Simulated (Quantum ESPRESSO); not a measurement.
# Germanium (Fd-3m): phonons under pressure, with a fit

Aim: pressure coefficients and Grüneisen parameters of the optical modes of Germanium (Fd-3m).

Method: DFT LDA, scalar-relativistic, plane waves, PseudoDojo norm-conserving pseudopotentials, in Quantum ESPRESSO 7.5.

**1. Set-up**

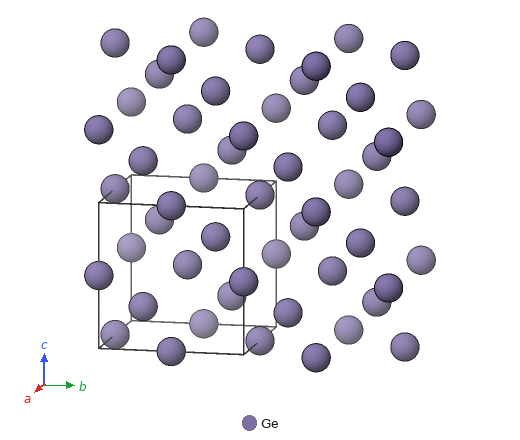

The starting structure, seen slightly off an axis (germanium purple). 1×2×2 cells are drawn. This picture shows the conventional cell, with its axes. Some periodic images of atoms are drawn too.

Coordinates:

```xyz
2
Lattice="-2.8100 0.0000 2.8100 0.0000 2.8100 2.8100 -2.8100 2.8100 0.0000" Properties=species:S:1:pos:R:3 pbc="T T T"
Ge   -2.8100    2.8100    2.8100
Ge   -1.4050    1.4050    1.4050
```

This is the cell after its relaxation at this level of theory, not the database cell from which that began.

**2. Runs at several pressures**

At each target pressure cell and atoms are relaxed, then the response at Γ is solved (no LO-TO term, no sum rule). Modes are followed by their symmetry labels, the optical ones numbered from below. Cutoff 86 Ry, k mesh 8×8×8 with shifts. The relaxations use a cutoff a fifth higher.

From the response at 20 GPa:

The log of the run:

```text
[banners, grids, parts of the stress and lines that vanish by symmetry left out]
Program PHONON v.7.5
     Reading xml data from directory:

[...]
Exchange-correlation= PW
                           (   1   4   0   0   0   0   0)
[...]
kinetic-energy cut-off    =      86.0000  Ry
     charge density cut-off    =     344.0000  Ry
     convergence threshold     =      1.0E-18
[...]
Exchange-correlation= PW
                           (   1   4   0   0   0   0   0)
[...]
q = (   0.0000000   0.0000000   0.0000000 )
     49 Sym.Ops. (with q -> -q+G )
     G cutoff =  871.2968  (  26813 G-vectors)     FFT grid: ( 48, 48, 48)
     number of k points=    60
[...]
Mode symmetry, O_h (m-3m)  point group:
[...]
Dielectric constant
[...]
End of electric fields calculation
          Dielectric constant in cartesian axis
          (      14.890372108      -0.000000000      -0.000000000 )
          (      -0.000000000      14.890372108       0.000000000 )
          (      -0.000000000       0.000000000      14.890372108 )
          Effective charges (d Force / dE) in cartesian axis without acoustic sum rule applied (asr)
           atom    1  Ge    Mean Z*:       -0.00375
      Ex  (       -0.00375       -0.00000       -0.00000 )
      Ey  (       -0.00000       -0.00375        0.00000 )
      Ez  (        0.00000        0.00000       -0.00375 )
           atom    2  Ge    Mean Z*:       -0.00375
      Ex  (       -0.00375        0.00000       -0.00000 )
      Ey  (        0.00000       -0.00375       -0.00000 )
      Ez  (        0.00000       -0.00000       -0.00375 )
          Effective charges Sum: Mean:       -0.00750
[...]
Effective charges (d Force / dE) in cartesian axis with asr applied:
           atom    1  Ge    Mean Z*:       -0.00000
[...]
atom    2  Ge    Mean Z*:        0.00000
[...]
Representation #   1 modes #   1   2   3
[...]
End of self-consistent calculation
     Convergence has been achieved
     Representation #   2 modes #   4   5   6
[...]
End of self-consistent calculation
     Convergence has been achieved
[...]
Dielectric constant in cartesian axis
          (      14.890372108      -0.000000000      -0.000000000 )
          (      -0.000000000      14.890372108       0.000000000 )
          (      -0.000000000       0.000000000      14.890372108 )
          Effective charges (d Force / dE) in cartesian axis without acoustic sum rule applied (asr)
           atom    1  Ge    Mean Z*:       -0.00375
      Ex  (       -0.00375       -0.00000       -0.00000 )
      Ey  (       -0.00000       -0.00375        0.00000 )
      Ez  (        0.00000        0.00000       -0.00375 )
           atom    2  Ge    Mean Z*:       -0.00375
      Ex  (       -0.00375        0.00000       -0.00000 )
      Ey  (        0.00000       -0.00375       -0.00000 )
      Ez  (        0.00000       -0.00000       -0.00375 )
          Effective charges Sum: Mean:       -0.00750
[...]
Effective charges (d Force / dE) in cartesian axis with asr applied:
           atom    1  Ge    Mean Z*:       -0.00000
[...]
atom    2  Ge    Mean Z*:        0.00000
[...]
q = (    0.000000000   0.000000000   0.000000000 )
[...]
freq (    1) =       0.064892 [THz] =       2.164550 [cm-1]
     freq (    2) =       0.064892 [THz] =       2.164550 [cm-1]
     freq (    3) =       0.064892 [THz] =       2.164550 [cm-1]
     freq (    4) =      10.671074 [THz] =     355.948731 [cm-1]
     freq (    5) =      10.671074 [THz] =     355.948731 [cm-1]
     freq (    6) =      10.671074 [THz] =     355.948731 [cm-1]
[...]
Mode symmetry, O_h (m-3m)  point group:
     freq (   1-   3) =          2.2  [cm-1]   --> T_1u G_15  G_4- I
     freq (   4-   6) =        355.9  [cm-1]   --> T_2g G_25' G_5+ R

   JOB DONE.
```

The run near 4.0 GPa is held back.

```tsv
pressure (GPa)	volume (Å³/atom)	T2g (cm⁻¹)
-4.00	23.666	274.25
-0.01	22.189	294.54
3.99	21.124	?
7.99	20.291	323.84
11.99	19.606	335.59
15.99	19.025	346.22
19.99	18.521	355.95
```

**3. The fit**

With u = ln(V/V₀), counted from the first relaxed cell, a cubic through P(u) has the slope −B at u = 0, which gives B = 72 GPa. Polynomials ln ω = ln ω₀ − γ u + c u² + d u³ through the other rows give γ, and the pressure coefficient is dω/dP = γ ω₀ / B. The held-back run has u = -0.0492.

```tsv
mode	ω₀ (cm⁻¹)	γ	c	d	dω/dP (cm⁻¹/GPa)	secant from -4 to 8 GPa	predicted at 4.0 GPa
T2g	294.5	1.084	-0.32	-0.7	4.42	4.13	310.4
```

**4. The run that was held back**

The log of the run:

```text
[banners, grids, parts of the stress and lines that vanish by symmetry left out]
[banner, memory and clock lines left out]
Program PHONON v.7.5

[...]
Exchange-correlation= PW
                           (   1   4   0   0   0   0   0)
[...]
kinetic-energy cut-off    =      86.0000  Ry
     charge density cut-off    =     344.0000  Ry
     convergence threshold     =      1.0E-18
[...]
Exchange-correlation= PW
                           (   1   4   0   0   0   0   0)
[...]
q = (   0.0000000   0.0000000   0.0000000 )
     49 Sym.Ops. (with q -> -q+G )
     G cutoff =  951.1280  (  30731 G-vectors)     FFT grid: ( 48, 48, 48)
     number of k points=    60
[...]
Mode symmetry, O_h (m-3m)  point group:
[...]
Dielectric constant
[...]
End of electric fields calculation
          Dielectric constant in cartesian axis
          (      18.875281628       0.000000000       0.000000000 )
          (       0.000000000      18.875281628      -0.000000000 )
          (       0.000000000      -0.000000000      18.875281628 )
          Effective charges (d Force / dE) in cartesian axis without acoustic sum rule applied (asr)
           atom    1  Ge    Mean Z*:       -0.01043
      Ex  (       -0.01043        0.00000        0.00000 )
      Ey  (       -0.00000       -0.01043       -0.00000 )
      Ez  (        0.00000       -0.00000       -0.01043 )
           atom    2  Ge    Mean Z*:       -0.01043
      Ex  (       -0.01043       -0.00000       -0.00000 )
      Ey  (       -0.00000       -0.01043       -0.00000 )
      Ez  (       -0.00000       -0.00000       -0.01043 )
[...]
Representation #   1 modes #   1   2   3
[...]
End of self-consistent calculation
     Convergence has been achieved
     Representation #   2 modes #   4   5   6
[...]
End of self-consistent calculation
     Convergence has been achieved
[...]
Dielectric constant in cartesian axis
          (      18.875281628       0.000000000       0.000000000 )
          (       0.000000000      18.875281628      -0.000000000 )
          (       0.000000000      -0.000000000      18.875281628 )
          Effective charges (d Force / dE) in cartesian axis without acoustic sum rule applied (asr)
           atom    1  Ge    Mean Z*:       -0.01043
      Ex  (       -0.01043        0.00000        0.00000 )
      Ey  (       -0.00000       -0.01043       -0.00000 )
      Ez  (        0.00000       -0.00000       -0.01043 )
           atom    2  Ge    Mean Z*:       -0.01043
      Ex  (       -0.01043       -0.00000       -0.00000 )
      Ey  (       -0.00000       -0.01043       -0.00000 )
      Ez  (       -0.00000       -0.00000       -0.01043 )
          Effective charges Sum: Mean:       -0.02086
[...]
Effective charges (d Force / dE) in cartesian axis with asr applied:
           atom    1  Ge    Mean Z*:        0.00000
[...]
atom    2  Ge    Mean Z*:       -0.00000
[...]
q = (    0.000000000   0.000000000   0.000000000 )
[...]
freq (    1) =       0.096584 [THz] =       3.221695 [cm-1]
     freq (    2) =       0.096584 [THz] =       3.221695 [cm-1]
     freq (    3) =       0.096584 [THz] =       3.221695 [cm-1]
     freq (    4) =       9.307008 [THz] =     310.448357 [cm-1]
     freq (    5) =       9.307008 [THz] =     310.448357 [cm-1]
     freq (    6) =       9.307008 [THz] =     310.448357 [cm-1]
[...]
Mode symmetry, O_h (m-3m)  point group:
     freq (   1-   3) =          3.2  [cm-1]   --> T_1u G_15  G_4- I
     freq (   4-   6) =        310.4  [cm-1]   --> T_2g G_25' G_5+ R
```

It gives 310.45 (T2g) cm⁻¹; the miss is 0.00 cm⁻¹.

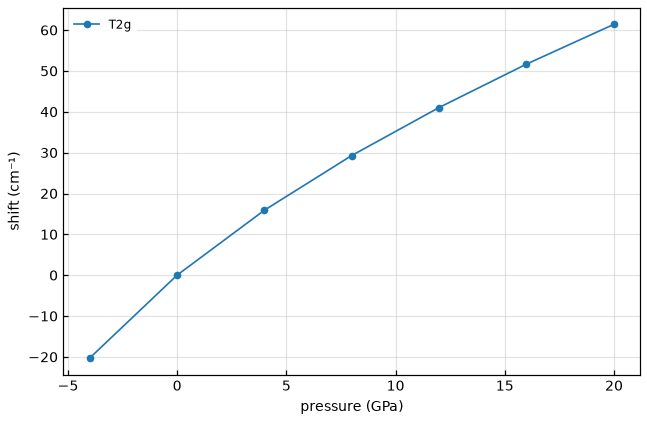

Shifts of the modes against pressure.

**5. Results**

```
pressure coefficient of T2g : 4.42 cm⁻¹/GPa
bulk modulus                : 72.2 GPa
```

What this shows: The T2g mode of Germanium (Fd-3m) shifts by 4.4 cm⁻¹ a GPa at zero pressure. These are harmonic values at zero temperature for the structure held in this symmetry; a run at Γ can't show instabilities elsewhere in the zone, and a change of phase was not looked for.

Measured cost of this study's runs, whether or not they are used above (LDA, Ge, 2 atoms, k-mesh 8×8×8, cutoff 86 Ry), all on 4 MPI ranks of Arm Neoverse V2, shared host:

| program | run | runs | wall time |
| --- | --- | --- | --- |
| Quantum ESPRESSO's pw.x | SCF | 7 | 16 to 18 s each |
| Quantum ESPRESSO's ph.x | phonons by linear response | 7 | 7.4 to 9.1 min each |

Each time is that of one step. Some steps read the files of earlier runs, which need not all be listed here.

[Host names and launcher messages were left out of these logs when they were recorded.]

[Logs are printed without paths, hosts, clocks, repeated set-up lines and the standing remarks that a program may print on its own settings, such as how far it seeks lower states.]

[Hosts, paths, dates, database ids (printed as entryN), source tags and the programs' standing remarks are cut or masked in the printed files.]
